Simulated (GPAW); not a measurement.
# How AgBr absorbs and reflects light, part 2 of 2

Aim: the dielectric function of AgBr, and the optical constants that follow from it. The cell comes from an older database entry, whose edges can differ from later determinations, mostly by under a per cent.

GPAW 26.7.0; DFT, PBE, plane-wave PAW (GPAW data sets), scalar-relativistic, RPA, optical limit.

So far. Step 2 (Ground state): There is a gap, 0.73 eV on this mesh (points off the mesh can give less), so no carriers' term is needed.

The database entry behind the starting cell differs from later determinations by our own check (about 0.6 % short of the room-temperature cell), so it need not match the best structure at ambient conditions.

### Step 4. Dielectric function, RPA

Local fields let the induced charge screen the field inside the cell, which as a rule lowers ε, most along directions where the density is uneven.

This step: DFT, PBE, plane-wave PAW (GPAW data sets), scalar-relativistic, RPA, optical limit (GPAW 26.7.0).

df.py reads:

```python
from gpaw.response.df import DielectricFunction

df = DielectricFunction('full.gpw', frequencies={'type': 'nonlinear', 'domega0': 0.03, 'omega2': 8},
                        ecut=50,
                        eta=0.15,
                        nbands=48,
                        txt='df.txt')
for direction in ['x']:
    df.get_dielectric_function(xc='RPA', direction=direction, filename=f'df_{direction}.csv')
```

Run with:

```sh
$ OMP_NUM_THREADS=1 python df.py
```

The log of the run:

```text
Using integrator: PointIntegrator
NonLinearFrequencyDescriptor(from 0.000 to 100.485 eV, 541 points)
Nonperiodic BCs:  [False False False]
Using integrator: PointIntegrator
NonLinearFrequencyDescriptor(from 0.000 to 100.485 eV, 541 points)
Nonperiodic BCs:  [False False False]

Calculating chi0 body with:
    Ground state adapter containing:
    Number of spins: 1
    Number of kpoints: 1000
    Number of irreducible kpoints: 47
    Number of completely occupied states: 12
    Number of partially occupied states: 12

    Linear response parametrization:
    q_c: [0.0, 0.0, 0.0]
    Number of frequency points: 541
    Planewave cutoff: 50.0
    Number of bands: 48
    Number of planewaves: 27
    Broadening (eta): 0.15

Integrating chi0 body.

Symmetries of q_c:
    Direct symmetries (Uq -> q): 48
    Indirect symmetries (TUq -> q): 0
In total 48 allowed symmetries.

47 groups of equivalent kpoints. 95.3% reduction.

Integral kind: spectral function

Calculating chi0 optical extensions with:
    Ground state adapter containing:
    Number of spins: 1
    Number of kpoints: 1000
    Number of irreducible kpoints: 47
    Number of completely occupied states: 12
    Number of partially occupied states: 12

    Linear response parametrization:
    Number of frequency points: 541
    Planewave cutoff: 50.0
    Number of bands: 48
    Number of planewaves: 27
    Broadening (eta): 0.15
Integrating chi0 head and wings.

Symmetries of q_c:
    Direct symmetries (Uq -> q): 48
    Indirect symmetries (TUq -> q): 0
In total 48 allowed symmetries.

47 groups of equivalent kpoints. 95.3% reduction.

Integral kind: spectral function wings
```

Wall time 14 s (1 thread of Arm Neoverse V1, shared host); peak memory 0.24 GiB.

Read-outs, printed or worked out from the files:

- electronic dielectric constant ε∞, mean over x, y and z (by symmetry where fewer were run): 5.780
- main peak of Im epsilon, first axis: 4.400 eV

Values under the direct gap are tails of Lorentzian lines. Im ε, E ∥ x against photon energy; read off at these points:

```
photon energy (eV)  Im ε, E ∥ x
              0.00            0
              0.50       0.0303
              1.00       0.0669
              1.50        0.122
              2.00        0.232
              2.50        0.748
              3.00         2.36
              3.50         4.28
              4.00         7.91
              4.38         10.6
              4.50         9.87
              5.00         6.80
              5.50         4.65
              6.00         3.84
              6.50         3.47
              7.00         3.01
              7.50         3.96
              7.91         4.11
              8.00         3.86
              8.50         3.32
              9.00         2.80
              9.50         2.89
             10.00         2.75
             10.50         2.79
             11.00         2.17
             11.50         2.11
             12.00         1.95
             12.50         1.67
             13.00         1.30
             13.50        0.983
```

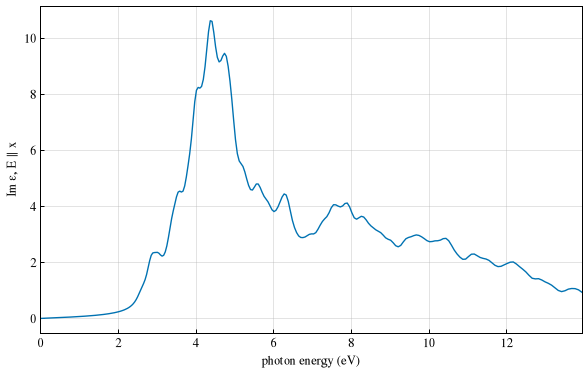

Im ε, E ∥ x against photon energy.

The Re ε, E ∥ x by photon energy:

```
photon energy (eV)  Re ε, E ∥ x
                 0         5.78
                 1         5.99
                 2         6.84
                 3         8.11
                 4         8.82
                 5       -0.463
                 6         1.01
                 7         1.52
                 8        0.510
                 9        0.277
                10        0.213
                11       0.0316
                12      -0.0902
                13       -0.374
```

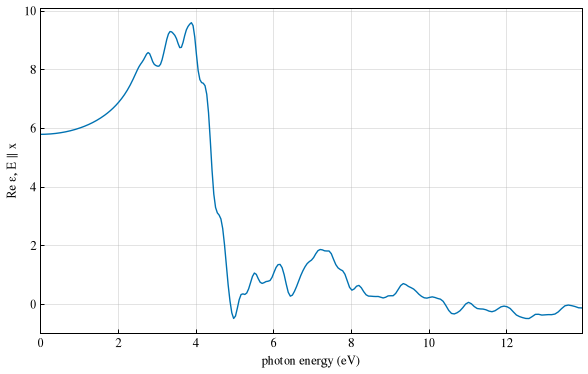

Re ε, E ∥ x, plotted against photon energy.

Values under the direct gap are tails of Lorentzian lines. Table of Im ε, E ∥ x by photon energy; read off at these points:

```
photon energy (eV)  without local fields  with local fields
               0.0                     0                  0
               1.0                0.0696             0.0669
               2.0                 0.238              0.232
               3.0                  2.33               2.36
               4.0                  8.17               7.91
               4.4                  11.2               10.6
               5.0                  7.04               6.80
               6.0                  4.27               3.84
               7.0                  3.62               3.01
               7.8                  4.91               4.03
               8.0                  4.69               3.86
               9.0                  3.67               2.80
              10.0                  3.58               2.75
              11.0                  2.92               2.17
              12.0                  2.22               1.95
              13.0                  1.12               1.30
```

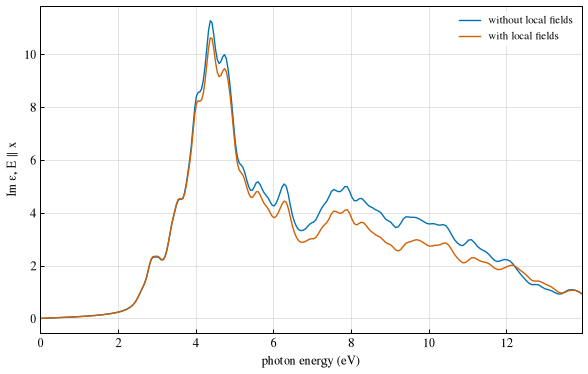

Im ε, E ∥ x, plotted against photon energy.

Refractive index n and extinction k against photon energy:

```
photon energy (eV)      n       k
                 0   2.40       0
                 1   2.45  0.0137
                 2   2.62  0.0444
                 3   2.88   0.409
                 4   3.22    1.23
                 5   1.78    1.91
                 6   1.58    1.22
                 7   1.56   0.964
                 8   1.48    1.30
                 9   1.24    1.13
                10   1.22    1.13
                11   1.05    1.03
                12  0.964    1.01
                13  0.701   0.930
```

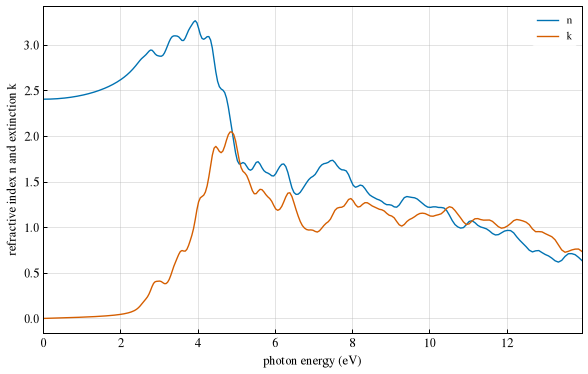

Refractive index n and extinction k against photon energy.

The reflectivity at normal incidence, E ∥ x has structure finer than the step of the table below, so its rows give means over 0.5 eV, whole bins alone (the curve runs from 0 to 14.0 eV). Peaks (eV: height): 4.89: 39.1, 6.39: 26.3, 7.97: 24.8, 10.59: 25.7, 11.63: 23.4, 12.59: 27.2.

The reflectivity at normal incidence, E ∥ x by photon energy; means over each step:

```
photon energy (eV)  reflectivity at normal incidence, E ∥ x (%)
               0.5                                         17.2
               1.0                                         17.6
               1.5                                         18.5
               2.0                                         20.0
               2.5                                         22.8
               3.0                                         24.7
               3.5                                         27.9
               4.0                                         32.4
               4.5                                         36.5
               5.0                                         35.8
               5.5                                         27.1
               6.0                                         23.4
               6.5                                         22.7
               7.0                                         16.9
               7.5                                         20.7
               8.0                                         23.5
               8.5                                         23.4
               9.0                                         20.8
               9.5                                         19.5
              10.0                                         21.5
              10.5                                         24.1
              11.0                                         21.8
              11.5                                         22.9
              12.0                                         21.8
              12.5                                         26.2
              13.0                                         25.3
              13.5                                         20.7
```

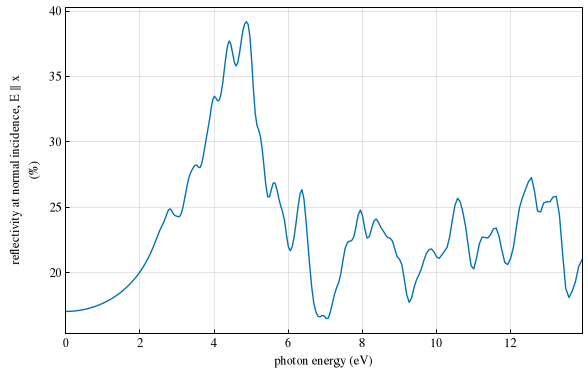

Reflectivity at normal incidence, E ∥ x against photon energy.

At chosen wavelengths:

```
wavelength (nm)     n      k  R (%)     1/α
           1064  2.46  0.017   17.9  5.1 µm
            633  2.60  0.042   19.8  1.2 µm
            450  2.94  0.282   24.6  127 nm
            405  2.88  0.403   24.2   80 nm
            308  3.18  1.280   33.4   19 nm
            248  1.78  1.909   37.4   10 nm
            193  1.46  1.350   25.8   11 nm
```

Below the direct gap, k and the depth come from the tails of the Lorentzian lines, not from transitions.

Rows near the edge hang on the gap, which this functional as a rule makes too small, and phonon-assisted absorption is left out.

### Step 5. Outcome

- electronic dielectric constant ε∞, mean over x, y and z (by symmetry where fewer were run) (RPA): 5.78
- main peak of Im epsilon, first axis: 4.40 eV

At this level (PBE, RPA) AgBr has ε∞ = 5.78 and n = 2.43 at 1550 nm, and Im ε peaks at 4.4 eV. On the mesh the gap is 0.66 eV and the least direct gap 2.62 eV, so on this mesh the band edges lie at different points. Local fields change the static value along x from 6.19 to 5.78 (-7 %). Distinct maxima of Im ε, read by a parabola through the highest points, lie at 4.40 eV (11), 6.29 eV (4.4) and 7.88 eV (4.1). Excitons and phonon-assisted transitions are missing; PBE gaps are as a rule too small, which pulls the onset down and ε∞ up. The sum runs over mesh points, so small or evenly spaced maxima can still be ripples of the mesh. In this version of GPAW the matrix elements of the optical limit are incomplete, which can lower ε − 1 by up to a tenth where first-row anions or d states rule, and shift it by more in d metals.

[Machine, clock and banner lines and Python warnings are left out of the logs.]

[Logs are printed without paths, hosts, clocks, repeated set-up lines and the standing remarks that a program may print on its own settings, such as how far it seeks lower states.]

[Hosts, paths, dates, database ids (printed as entryN), source tags and the programs' standing remarks are cut or masked in the printed files.]
